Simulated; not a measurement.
# Ta3TiGe8: further runs on a relaxed guess

The task, for Ta3TiGe8: repeat the electronic structure at other levels of theory.

Method: DFT PBE, scalar-relativistic, plane waves, PAW, unless a step names another level.

## Step 1: Starting point

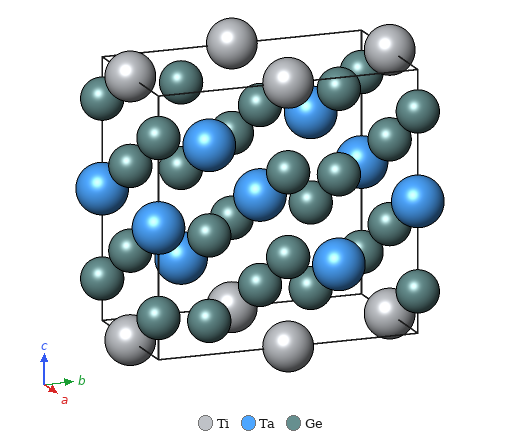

The starting structure, seen slightly off an axis (titanium light grey, tantalum blue, germanium teal). Atoms on the faces are drawn again on the opposite ones. The cell drawn here is the conventional one.

Structure file:

```cif
data_structure
_symmetry_space_group_name_H-M 'C222'
_symmetry_Int_Tables_number 21
_cell_length_a 5.0454
_cell_length_b 8.8987
_cell_length_c 8.7697
_cell_angle_alpha 90.000
_cell_angle_beta 90.000
_cell_angle_gamma 90.000
_cell_volume 393.74
loop_
_atom_site_label
_atom_site_type_symbol
_atom_site_symmetry_multiplicity
_atom_site_Wyckoff_symbol
_atom_site_fract_x
_atom_site_fract_y
_atom_site_fract_z
_atom_site_occupancy
Ti1 Ti 2 b 0.50000 0.00000 0.00000 1
Ta1 Ta 4 k 0.75000 0.25000 0.75096 1
Ta2 Ta 2 d 0.00000 0.00000 0.50000 1
Ge1 Ge 4 k 0.75000 0.25000 0.08503 1
Ge2 Ge 4 k 0.25000 0.25000 0.59065 1
Ge3 Ge 4 i 0.00000 0.00000 0.15880 1
Ge4 Ge 4 j 0.50000 0.00000 0.66079 1
```

It is the end of an earlier relaxation with the same method, from a generated guess; it needn't be the stable form of this composition. At a tolerance of 0.05 Å it has space group C222 (No. 21); it has 16.41 Å³/atom, an uncorrected energy of -0.24 eV/atom over the elements and, on its mesh, gap none (metal).

## Step 2: Level of theory: LDA

Input file input.yaml:

```yaml
crystal:
  lattice:
    - [2.5227125608, -4.4493465647, 0.0]
    - [2.5227125608, 4.4493465647, 0.0]
    - [0.0, 0.0, 8.7697071559]
  atoms:
    - { symbol: Ti, position: [0.5, 0.5, 0.0] }
    - { symbol: Ta, position: [0.5, 0.0, 0.7509634203] }
    - { symbol: Ta, position: [0.0, 0.5, 0.2490365797] }
    - { symbol: Ta, position: [0.0, 0.0, 0.5] }
    - { symbol: Ge, position: [0.5, 0.0, 0.0850283019] }
    - { symbol: Ge, position: [0.0, 0.5, 0.5906526291] }
    - { symbol: Ge, position: [0.0, 0.0, 0.1587978481] }
    - { symbol: Ge, position: [0.5, 0.5, 0.6607855023] }
    - { symbol: Ge, position: [0.0, 0.0, 0.8412021519] }
    - { symbol: Ge, position: [0.5, 0.5, 0.3392144977] }
    - { symbol: Ge, position: [0.5, 0.0, 0.4093473709] }
    - { symbol: Ge, position: [0.0, 0.5, 0.9149716981] }
basis:
  ecutwfc: 420
kpoints:
  mp_grid: { grid: [8, 8, 4] }
  band_path:
    path:
      - [[0.0, 0.0, 0.0], [-0.5, 0.5, 0.0], [-0.33036798, 0.66963202, 0.0]]
      - [[0.33036798, 0.33036798, 0.0], [0.0, 0.0, 0.0], [0.0, 0.0, 0.5], [0.33036798, 0.33036798, 0.5]]
      - [[-0.33036798, 0.66963202, 0.5], [-0.5, 0.5, 0.5], [-0.5, 0.5, 0.0]]
      - [[0.0, 0.0, 0.0], [0.0, 0.5, 0.0], [0.0, 0.5, 0.5], [0.0, 0.0, 0.5], [-0.5, 0.5, 0.5]]
    npoints: 10
hamiltonian:
  xc: lda
scf:
  occupations: { method: gaussian, width: 0.1 }
  n_extra_bands: 30
output:
  forces: true
  stress: true
  eigenvalues: true
  populations: true
  dos: { projected: true, de: 0.02, nscf_kmesh: { grid: [10, 10, 5] } }
  bader: false
  write_density: true
  write_potential: true
  elf: true
  volumetric_format: npy
```

Started as:

```sh
$ dft run input.yaml --threads 4 --pin off --max-ram 8192MiB --backend cpu --events-out ev --progress --plain --runs-dir out
```

Standard output:

```text
Warning: RAYON_NUM_THREADS=4 ignored (pool sized by the plan → 4); use --threads N
scf.n_extra_bands = 30 over 82 filled bands (N_el = 163.0): the run solves 112 bands
Engine: dft, x86_64-unknown-linux-gnu
Pseudopotentials: kind: paw
Pseudopotential: Ti, paw, valence charge 12, recommended cutoff 420 eV (normal), Ti.paw
Pseudopotential: Ta, paw, valence charge 13, recommended cutoff 420 eV (normal), Ta.paw
Pseudopotential: Ge, paw, valence charge 14, recommended cutoff 420 eV (normal), Ge.paw
Functional definition: SPW92
  exchange = slater_x
  correlation = pw_c
Crystal: 12 atoms, lattice volume = 196.870 Å³
Basis set: ecut = 420 eV, 3855 PW (Γ)
Bands: 112, of which v1, the nominal top of the filled ones, is band 82 counted from 1 (81 counted from 0)
Symmetry: 4 space group operations
Space group: C222 (ITA 21), of the structure as read, at distance tolerance 5.8e-5 Å
k-points: 63 of 256 (time reversal used)
Non-local potential: Ti, projectors of the file, l = 0: 3, l = 1: 2, l = 2: 3, l = 3: 1
Non-local potential: Ta, projectors of the file, l = 0: 3, l = 1: 2, l = 2: 2, l = 3: 1
Non-local potential: Ge, projectors of the file, l = 0: 2, l = 1: 2, l = 2: 3, l = 3: 1
PAW form: soft (Blöchl's): semilocal exchange-correlation on the pseudo side does not see the compensation charge
PAW frozen core: Ti, regenerated for the run's functional, and the local potential with it (the file was generated under x = pbe(κ = 0.804, μ = 0.2195149727645171), c = pbe(β = 0.06672455060314922))
PAW frozen core: Ta, regenerated for the run's functional, and the local potential with it (the file was generated under x = pbe(κ = 0.804, μ = 0.2195149727645171), c = pbe(β = 0.06672455060314922))
PAW frozen core: Ge, regenerated for the run's functional, and the local potential with it (the file was generated under x = pbe(κ = 0.804, μ = 0.2195149727645171), c = pbe(β = 0.06672455060314922))
PAW one-centre angular grid: Ti, 590 points (default); XC on 64 Gauss nodes
PAW one-centre angular grid: Ta, 590 points (default); XC on 64 Gauss nodes
PAW one-centre angular grid: Ge, 590 points (default); XC on 64 Gauss nodes
Initial density: superposition of atomic densities (neutral atoms: chi_scale 0, normalization atom), corrected by the library's trained network
Initial wavefunctions: pseudopotential atomic-orbital guess
Functional: x = slater, c = lda
SCF iter   1: F=—  HF=-65227.686498 eV  |F-HF|=—  |Δ(HF+E_count)|=         —  Δρ=6.39e-3  dr2=4.46e-2  ethr=1.77e-3  ⟨swp⟩=5.0  Hψ=27947  notcnv=0  defer=476
preconditioner: auto → Kerker (q_TF=auto, 2.644 Å⁻¹)  [metal: Δε(μ)=0.007 eV  Ē_g=21.004 eV  σ=0.100 eV  W_gap=0.04  n_scr=66 (ndim 8)  ℏωp=30.3 eV  f_vac=0.000  D(μ)=5.48/eV (n_scr^D=36)]
SCF iter   2: F=—  HF=-65227.677214 eV  |F-HF|=—  |Δ(HF+E_count)|=   9.28e-3  Δρ=3.64e-3  dr2=1.86e-2  ethr=2.73e-5  ⟨swp⟩=3.0  Hψ=10647  notcnv=0  defer=497
SCF iter   3: F=—  HF=-65227.673703 eV  |F-HF|=—  |Δ(HF+E_count)|=   3.51e-3  Δρ=1.20e-3  dr2=2.43e-3  ethr=1.14e-5  ⟨swp⟩=2.1  Hψ=7598  notcnv=0  defer=497
SCF iter   4: F=—  HF=-65227.672534 eV  |F-HF|=—  |Δ(HF+E_count)|=   1.17e-3  Δρ=2.99e-4  dr2=1.97e-4  ethr=1.49e-6  ⟨swp⟩=2.0  Hψ=9763  notcnv=0  defer=497
SCF iter   5: F=—  HF=-65227.672496 eV  |F-HF|=—  |Δ(HF+E_count)|=   3.88e-5  Δρ=4.44e-5  dr2=4.44e-6  ethr=1.21e-7  ⟨swp⟩=2.0  Hψ=9769  notcnv=0  defer=497
SCF iter   6: F=—  HF=-65227.672402 eV  |F-HF|=—  |Δ(HF+E_count)|=   9.41e-5  Δρ=1.16e-5  dr2=5.27e-7  ethr=2.72e-9  ⟨swp⟩=2.0  Hψ=9547  notcnv=0  defer=497
SCF iter   7: F=—  HF=-65227.672401 eV  |F-HF|=—  |Δ(HF+E_count)|=   6.13e-8  Δρ=5.08e-6  dr2=1.06e-7  ethr=6.13e-11  ⟨swp⟩=12.6  Hψ=51008  notcnv=0
SCF iter   8: F=-65227.672401 eV  HF=-65227.672401 eV  |F-HF|=2.00e-8  |Δ(HF+E_count)|=   5.38e-8  Δρ=1.96e-6  dr2=2.10e-8  ethr=6.13e-11  ⟨swp⟩=8.0  Hψ=33695  notcnv=0
SCF 1 converged in 8 iterations: F = -65227.672401 eV  dr2 = 2.10e-8
NSCF: frozen V_eff on 114 k-points
NSCF: frozen V_eff on 93 k-points
SCF converged after 8 iterations
Free energy (F): -65227.672401 eV
Harris-Foulkes:  -65227.672401 eV  (|F-HF|=2.00e-8)
Internal energy: -65227.644651 eV  (E = F + TS)
E sigma→0 (E₀):  -65227.658526 eV
Entropy (-TS):   -0.027751 eV (-2.313 meV/atom)
Fermi energy:    15.165625 eV
--- Per-component energies (eV) ---
  E_band       = -1104.001164
  E_kinetic    = 2275.727619
  E_local      = -18607.037378  (includes V_loc(G=0)·N_el)
  E_nonlocal   = 3442.820589
  E_hartree    = 8054.213160
  E_xc         = -1357.427049
  E_vxc        = -1266.254346  (∫ρ·V_xc dr)
  E_paw        = -40973.930961  (= ΣΔE_a)
  E_vpaw       = -3057.684420  (= ΣTr[D̂ρ^β])
  E_aug_tail   = 0.002792  (compensation charges beyond the density's cutoff)
  E_ewald      = -18078.382692
  E_core_change = 16.369269  (= ΣΔE_core)
  E_smearing   = -0.027751  (= −TS)
  E_closure    = -0.000000  (closes the sum)
  Σ components = -65227.672401   (vs F -65227.672401, Δ=0.00e0)
--- Forces (eV/Å), atoms counted from 1 ---
  atom   1  Ti     0.00000000     0.00000000     0.00000000
  atom   2  Ta    -0.00000000     0.00000000     0.00776357
  atom   3  Ta    -0.00000000     0.00000000    -0.00776357
  atom   4  Ta     0.00000000     0.00000000     0.00000000
  atom   5  Ge     0.00000000     0.00000000    -0.01494663
  atom   6  Ge     0.00000000     0.00000000    -0.02764809
  atom   7  Ge     0.00000000     0.00000000     0.04258032
  atom   8  Ge     0.00000000     0.00000000     0.00054319
  atom   9  Ge     0.00000000     0.00000000    -0.04258032
  atom  10  Ge     0.00000000     0.00000000    -0.00054319
  atom  11  Ge     0.00000000    -0.00000000     0.02764809
  atom  12  Ge     0.00000000     0.00000000     0.01494663
  max |Σ_I F_I| component: 1.30e-18 eV/Å
--- Stress (GPa, compression-positive) ---
       -8.552834       0.000000       0.000000
        0.000000      -9.672464       0.000000
        0.000000       0.000000      -7.686517
  P = ⅓ Tr σ = -8.6373 GPa (-86.373 kbar)
--- Band table (eV; the first three rows and the last of 63) ---
  k-point 0: bands = ["-53.0734", "-53.0313", "-53.0309", "-41.3084", "-19.6578", "-19.6381", "-19.5991", "-19.5687", "-19.5476", "-19.5403", "-19.5307", "-19.5215", "-19.5154", "-17.9425", "-17.9100", "-17.8607", "-9.7685", "-9.7584", "-9.7011", "-9.6947", "-9.6877", "-9.6761", "-9.6752", "-9.6731", "-9.6491", "-9.6421", "-9.6395", "-9.6315", "-9.6288", "-9.6225", "-9.6106", "-9.6078", "-9.6055", "-9.5945", "-9.5886", "-9.5864", "-9.5807", "-9.5714", "-9.5702", "-9.5663", "-9.5647", "-9.5494", "-9.5425", "-9.5383", "-9.5303", "-9.5287", "-9.5284", "-9.5178", "-9.5090", "-9.5075", "-9.5007", "-9.4878", "-9.4760", "-9.4747", "-9.4645", "-9.4387", "1.7877", "3.6488", "3.6795", "6.9821", "7.3420", "7.9864", "8.0007", "9.4443", "9.6159", "9.7101", "10.2344", "10.3229", "10.8980", "11.7690", "11.9471", "12.1965", "12.2014", "12.3402", "12.4136", "12.7312", "12.7882", "12.8501", "13.3252", "13.3419", "13.5213", "15.6575", "15.6869", "16.6425", "16.9835", "17.0572", "17.3645", "17.4361", "17.7158", "17.8639", "17.9181", "18.0155", "18.0292", "18.6311", "18.6537", "18.7363", "18.8918", "19.1183", "19.2402", "19.2484", "19.5299", "19.8445", "19.8497", "19.8515", "19.9693", "20.2283", "20.5553", "20.6620", "21.5032", "22.2060", "22.3324", "24.3043"]
[... 3 lines left out ...]
--- Löwdin populations: 12 sites ---
  site symbol       q [e]
     0     Ti     11.4728
     1     Ta     12.7164
     2     Ta     12.7164
     3     Ta     12.7025
     4     Ge     14.1554
     5     Ge     14.0873
     6     Ge     14.1246
     7     Ge     14.0999
     8     Ge     14.1246
     9     Ge     14.0999
    10     Ge     14.0873
    11     Ge     14.1554
  spilling = 0.002808 (of n_electrons = 163.000000)
```

Wall time 4 min (4 threads of AMD EPYC (Zen 3), shared host); peak memory 2.1 GiB.

Site by site:

| atom | Löwdin electrons |
| --- | --- |
| Ti1 | 11.47 |
| Ta2 | 12.72 |
| Ta3 | 12.72 |
| Ta4 | 12.70 |
| Ge5 | 14.16 |
| Ge6 | 14.09 |
| Ge7 | 14.12 |
| Ge8 | 14.10 |
| Ge9 | 14.12 |
| Ge10 | 14.10 |
| Ge11 | 14.09 |
| Ge12 | 14.16 |

The Löwdin counts miss 0.46 of the 163 electrons, which the atomic orbitals do not span, so they are no charges.

From bands.tsv, the levels nearest the Fermi level at the path's corners, in eV from the Fermi level:

| point | band 78 | band 79 | band 80 | band 81 | band 82 | band 83 | band 84 | band 85 |
| --- | --- | --- | --- | --- | --- | --- | --- | --- |
| Γ | -2.32 | -1.84 | -1.82 | -1.64 | 0.49 | 0.52 | 1.48 | 1.82 |
| Y | -1.58 | -1.43 | -1.37 | 0.16 | 0.19 | 0.28 | 0.30 | 1.25 |
| C0 | -0.75 | -0.43 | -0.29 | -0.18 | 0.00 | 0.02 | 0.18 | 0.32 |
| Σ0 | -0.75 | -0.43 | -0.29 | -0.18 | 0.00 | 0.02 | 0.18 | 0.32 |
| Γ | -2.32 | -1.84 | -1.82 | -1.64 | 0.49 | 0.52 | 1.48 | 1.82 |
| Z | -2.17 | -2.14 | -2.06 | -1.90 | -1.66 | 0.32 | 0.53 | 1.60 |
| A0 | -1.17 | -0.95 | -0.85 | -0.58 | -0.46 | 0.46 | 0.56 | 0.59 |
| E0 | -1.17 | -0.95 | -0.85 | -0.58 | -0.46 | 0.46 | 0.56 | 0.59 |
| T | -1.33 | -1.24 | -0.92 | -0.14 | -0.11 | 0.01 | 0.07 | 1.10 |
| Y | -1.58 | -1.43 | -1.37 | 0.16 | 0.19 | 0.28 | 0.30 | 1.25 |
| Γ | -2.32 | -1.84 | -1.82 | -1.64 | 0.49 | 0.52 | 1.48 | 1.82 |
| S | -1.16 | -0.83 | -0.55 | 0.19 | 0.21 | 0.37 | 0.51 | 1.38 |
| R | -0.75 | -0.69 | -0.40 | 0.08 | 0.12 | 0.83 | 0.85 | 0.87 |
| Z | -2.17 | -2.14 | -2.06 | -1.90 | -1.66 | 0.32 | 0.53 | 1.60 |
| T | -1.33 | -1.24 | -0.92 | -0.14 | -0.11 | 0.01 | 0.07 | 1.10 |

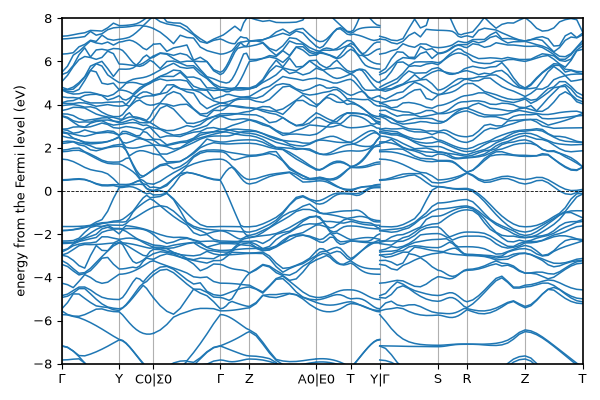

Bands along the path. Deeper bands lie below the window drawn.

Counts of states by energy window (eV from the Fermi level), total and by projection:

```
from  to  total  Ti 3d  Ta 5d  Ge 4s  Ge 4p
  -8  -7   3.16   0.06   0.38   1.90   0.65
  -7  -6   0.86   0.02   0.12   0.39   0.26
  -6  -5   3.55   0.07   0.54   0.27   2.33
  -5  -4   4.66   0.12   0.83   0.48   2.86
  -4  -3   5.44   0.18   1.36   0.49   3.10
  -3  -2   9.62   0.52   3.58   0.35   4.88
  -2  -1   7.64   1.25   3.17   0.22   2.78
  -1   0   3.91   0.72   1.72   0.23   1.11
   0   1   6.01   1.42   2.62   0.47   1.25
   1   2   8.14   2.09   2.62   1.04   2.03
   2   3   9.68   1.84   4.11   1.08   1.88
   3   4   7.83   0.62   2.54   0.78   2.54
   4   5   7.28   0.36   1.75   0.45   3.21
   5   6   7.71   0.23   1.27   0.28   4.16
```

Below -8 eV lie 124 or so more states.

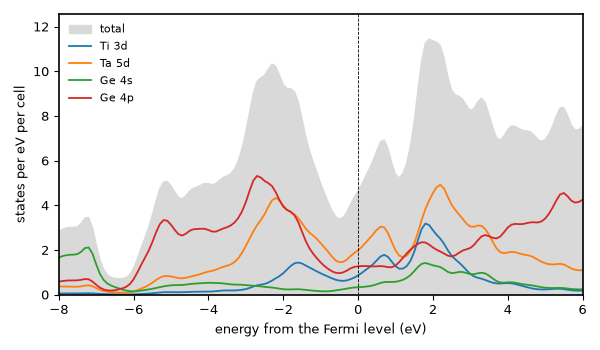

Total and projected density of states, smoothed over about 0.40 eV.

The maps below are laid out on this run's own conventional cell (a, b, c = 5.045, 8.899, 8.770 Å).

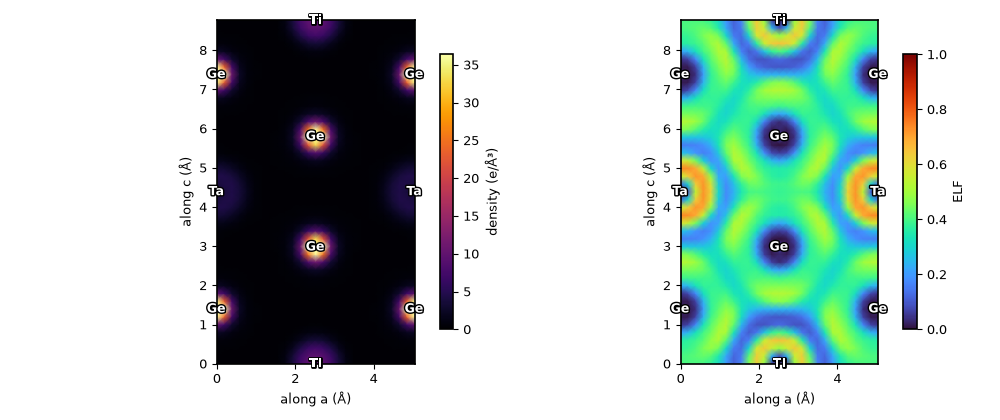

Density (left) and ELF (right) in a lattice plane of the grid's cell (edges 5.05 and 8.77 Å, at 0.000 of the third edge), which holds Ti and Ta and Ge. Only atoms in the plane are labelled; the density scale stops at 36.38 e/Å³. Both are smooth fields of the valence electrons: close to the nuclei they are not physical.

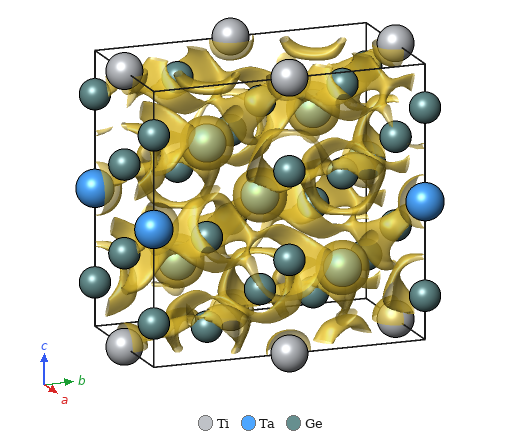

Surface of ELF = 0.51, drawn in one cell.

Maxima of ELF outside the ion cores: 0.59 beside Ge, off the lines to its neighbours, 1.3 Å from Ge; 0.57 on the Ge–Ta line, 1.1 Å from Ge; 0.56 on the Ge–Ti line, 1.2 Å from Ge.

## Step 3: Comparison of the levels of theory

| level | gap (eV) | pressure (GPa) | CPU time | against the first |
| --- | --- | --- | --- | --- |
| PBE | 0.00 | 0.0 | 12 min | × 1 |
| LDA | 0.00 | -8.6 | 16 min | × 1.3 |

All at the geometry relaxed with the first.

## Step 4: Results

```
                       quantity                 value
                      gap (LDA)          none (metal)
states at the Fermi level (LDA)  4.13 per eV per cell
```

**Reading.** All levels find a metal. At this fixed cell LDA gives -8.6 GPa, so it would relax to a smaller volume. Spin-orbit coupling is left out, which matters for the bands of Ta.
